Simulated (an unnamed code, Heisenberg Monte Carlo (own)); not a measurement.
## From J_ij to an ordering temperature, by hand: NaNiO2

Given the computed couplings of NaNiO2, work out by hand what they imply, and check the program's own numbers.

Main program and level: unnamed code; PBEsol with U = 6 eV on Ni d; plane-wave spin-polarised DFT, collinear, default PAW files, exchange couplings from one run's states.

Experimental background.

“Ordering and Spin Waves in NaNiO2 : A Stacked Quantum Ferromagnet” (2004, arxiv:cond-mat/0409727) reports for NaNiO2, monoclinic Jahn-Teller distorted layered structure, by SQUID susceptibility and neutron diffraction (30 g polycrystalline, solid-state synthesis in O2): ordering temperature (Neel temperature) about 23 K [rounded order parameter near the transition; FC/ZFC splitting below about 10 K indicates …].

## Step 1: Starting point

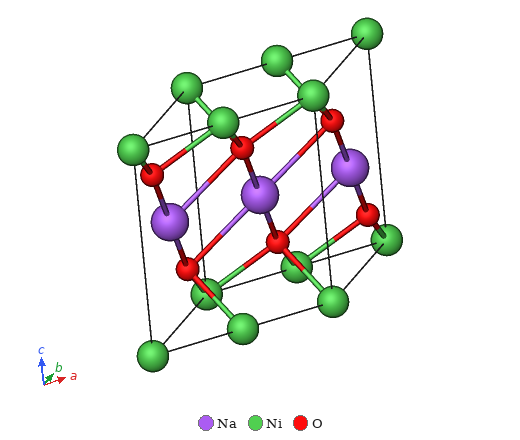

The starting structure, seen slightly off an axis (sodium purple, nickel green, oxygen red). Bonds to atoms that aren't drawn are left out. Some periodic images of atoms are drawn too.

## Step 2: The couplings

input.yaml reads:

```yaml
crystal:
  lattice:
    - [5.33, -2.86, 0.0]
    - [5.33, 0.0, 0.0]
    - [-1.9576592612, 0.0, 5.2359975379]
  atoms:
    - { symbol: Na, position: [0.0, 0.5, 0.5] }
    - { symbol: Na, position: [0.5, 0.5, 0.5] }
    - { symbol: Ni, position: [0.0, 0.0, 0.0], spin: 1.1 }
    - { symbol: Ni, position: [0.5, 0.0, 0.0], spin: -1.1 }
    - { symbol: O, position: [0.0, 0.278, 0.795] }
    - { symbol: O, position: [0.5, 0.278, 0.795] }
    - { symbol: O, position: [0.0, 0.722, 0.205] }
    - { symbol: O, position: [0.5, 0.722, 0.205] }
magnetization:
  spin_polarized: true
kpoints:
  mp_grid: { grid: [6, 12, 6] }
  band_path:
    path:
      - [0.0, 0.0, 0.0]
      - [-0.5, 0.0, 0.0]
      - [-0.5, 0.0, 0.5]
      - [0.0, 0.0, 0.5]
      - [0.0, 0.0, 0.0]
      - [-0.5, -0.5, 0.5]
      - [-1.0, -0.5, 0.5]
    npoints: 11
hamiltonian:
  xc: pbesol
  hubbard:
    sites: [{ species: Ni, l: d, u_eff: 6.0, starting_ns: occupation_matrices }]
scf:
  occupations: { method: fermi_dirac, width: 0.05 }
  lower_state_search: "off"
output:
  write_bands: true
  eigenstates:
    nscf_kmesh: { grid: [7, 14, 6] }
    top_band: c78
    exchange_couplings: { magnetic: [{ species: Ni }] }
checkpoint:
  read: ground.run
```

Run with:

```sh
$ dft run input.yaml --threads 4 --pin off --max-ram 8192MiB --backend cpu --events-out ev --progress --plain --runs-dir out
```

Numbers of over 12 decimals in the logs are rounded to 6 here.

The program printed:

```text
[...]
k-point 0 ↑: bands = [... 35 lower, 7.4994, 7.6875, 7.9052, 8.5953, 9.8278, 11.4948, 11.7058, 13.2134, ... 6 higher]
  k-point 1 ↑: bands = [... 35 lower, 7.3008, 7.6703, 7.8595, 8.5641, 9.8348, 11.4993, 11.7104, 13.5501, ... 6 higher]
  k-point 2 ↑: bands = [... 35 lower, 6.9612, 7.6359, 7.7974, 8.5052, 9.8480, 11.5085, 11.7112, 14.3852, ... 6 higher]
  k-point 133 ↓: bands = [... 35 lower, 7.3399, 7.4862, 7.5113, 7.5501, 9.7772, 11.3093, 11.4760, 15.9573, ... 6 higher]
Occupation matrices written to <dir>
[key lines of the parts left out:]
SCF converged after 20 iterations
Magnetization: 0.0000 μB (39.0000 up, 39.0000 down)
Free energy (F): -16799.511446 eV
Fermi energy:    8.737868 eV
```

Elapsed: 44 min, on 4 threads of Arm Neoverse V2, shared host; peak memory 2.9 GiB; 3 h of CPU time.

This run about the antiferromagnetic state, at constrained moments, gave the couplings below. The convention is E = −Σ J_ij e_i·e_j over ordered pairs of unit vectors, so every pair counts twice and J > 0 favours parallel moments. The Ni atoms that carry the moments see the same couplings, so one of them stands for all; s is +1 for neighbours whose moment is parallel in this state and −1 for opposed ones.

```csv
distance (Å),neighbours z,s,J (meV)
2.86,2,+1,2.55
3.02,4,-1,-0.666
5.05,4,-1,0.0303
5.33,2,+1,-0.0676
5.47,4,-1,0.0262
5.59,2,+1,-0.00493
5.72,2,+1,-0.00193
6.05,4,+1,0.89
6.23,2,+1,0.0721
6.28,4,+1,0.194
```

Shells beyond 6.28 Å are left out: from this cut on the running sum stays, over the next shells, within 2.5 % of the sum out to 11.5 Å, so closeness to the program's value is partly built in; the exercise shows the formula.

## Step 3: Mean-field temperature

Replace the neighbours of one spin by their thermal mean, ⟨e_j⟩ = s_j m ẑ. Since each pair enters the energy twice, the spin feels E = −h e_z with h = 2 J₀ m and J₀ = Σ z s J. A classical unit vector in this field has m = L(h/k_BT), and the Langevin function starts as L(x) ≈ x/3. A solution with m ≠ 0 first appears where 2 J₀/(3 k_BT) = 1.

| distance (Å) | z × s × J | term (meV) | running J₀ (meV) | 2 J₀/3k_B (K) |
| --- | --- | --- | --- | --- |
| 2.86 | 2 × (+1) × (2.55) | 5.1 | 5.1 | 39.5 |
| 3.02 | 4 × (-1) × (-0.666) | 2.66 | 7.76 | 60.1 |
| 5.05 | 4 × (-1) × (0.0303) | -0.121 | 7.64 | 59.1 |
| 5.33 | 2 × (+1) × (-0.0676) | -0.135 | 7.51 | 58.1 |
| 5.47 | 4 × (-1) × (0.0262) | -0.105 | 7.40 | 57.3 |
| 5.59 | 2 × (+1) × (-0.00493) | -0.00986 | 7.39 | 57.2 |
| 5.72 | 2 × (+1) × (-0.00193) | -0.00386 | 7.39 | 57.2 |
| 6.05 | 4 × (+1) × (0.89) | 3.56 | 10.9 | 84.7 |
| 6.23 | 2 × (+1) × (0.0721) | 0.144 | 11.1 | 85.8 |
| 6.28 | 4 × (+1) × (0.194) | 0.776 | 11.9 | 91.8 |

With k_B = 0.08617 meV/K: T = 2 × 11.87 / (3 × 0.08617) = 91.8 K. The program, summing all shells, gives 91.9 K.

## Step 4: A check against total energies

The energy of a collinear order is −Σ z s J a spin, with the signs s of that order. Summed by program over every pair out to 11.5 Å, against the free energies of self-consistent runs at a smearing of 0.05 eV (meV a magnetic atom, above «antiferro q=(1/2,1/2,0) +−»; q in fractions of the reciprocal vectors of the smallest cell):

| typed order | from the couplings | self-consistent | largest moment (μB) |
| --- | --- | --- | --- |
| antiferro q=(1/2,1/2,1/2) +− | 1.87 | 1.88 | 1.14 |
| ferro + | 4.93 | 3.00 | 1.15 |
| antiferro q=(0,0,1/2) +− | 6.66 | 5.74 | 1.14 |
| antiferro q=(0,1/2,1/2) +− | 12.4 | 11.5 | 1.11 |
| antiferro q=(0,1/2,0) +− | 14.1 | 13.5 | 1.10 |

## Step 5: Outcome

```
J₀ from the table                     : 11.9 meV
mean-field temperature by hand        : 91.8 K
mean-field temperature of the program : 91.9 K
```

What this shows: The table gives J₀ = 11.9 meV and a mean-field temperature of 91.8 K, 0.065 % from the program's value. Summed by distance, the neighbours at 2.86 Å support the order most, with 5.1 meV. The couplings miss the energies of the other orders by up to 64 %; leaving out the last 1 Å of pairs moves the sums by up to 0.0299 meV. Fluctuations lower the estimate: 66.0 K by Tyablikov, 66.6 K by Monte Carlo (own code), smoothed heat-capacity peak and 72.8 K by its susceptibility peak, against 91.9 K in mean field. Possible causes of the miss against experiment: the U used is a customary value.

**Limits.** The temperatures are classical; the common factor (S+1)/S = 3 would raise each of them and widen every miss. On simple test lattices, Monte Carlo cells of this size put the heat-capacity peak about 5 % under the transition. This exercise is set only for crystals whose listed pairs give the program's mean-field value within 4 %, so that agreement is no test of the method. Temperatures are for classical spins of fixed length. The cell is a database entry; whether it is the phase that this substance takes at low temperature was not checked, so the results belong to this structure alone. The program's own search for lower states was off in the run that this rests on.

Calculation against experiment:

| quantity | measured | mean field, by hand | Tyablikov | Monte Carlo (own code), smoothed heat-capacity peak | its susceptibility peak |
| --- | --- | --- | --- | --- | --- |
| ordering temperature (K) | 23 | 91.8 (+299.3 %) | 66.0 (+186.9 %) | 66.6 (+189.5 %) | 72.8 (+216.4 %) |

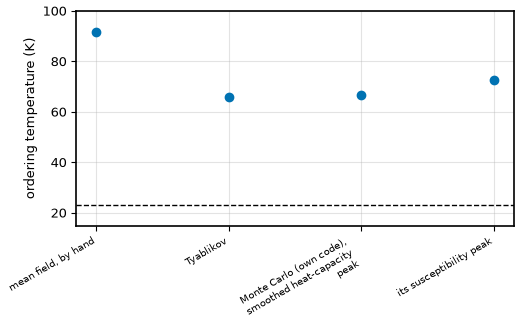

The ordering temperature by level; the dashed line is the measured value.

Measured values from arxiv:cond-mat/0409727 (2004).

How well it matches: For the ordering temperature, of the levels listed nearest comes Tyablikov (+186.9 %, a clear miss) and farthest mean field, by hand (+299.3 %, a clear miss). No cell relaxation is part of this session.

[Logs and program files are shortened in this print: banners, set-up blocks, solver, clock and traceback lines can be left out without a mark of their own.]

[Logs are printed without paths, hosts, clocks, repeated set-up lines and the standing remarks that a program may print on its own settings, such as how far it seeks lower states.]

[Hosts, paths, dates, database ids (printed as entryN), source tags and the programs' standing remarks are cut or masked in the printed files.]

[Where a cell is said to come from a database of computed structures, the database is the Materials Project.]
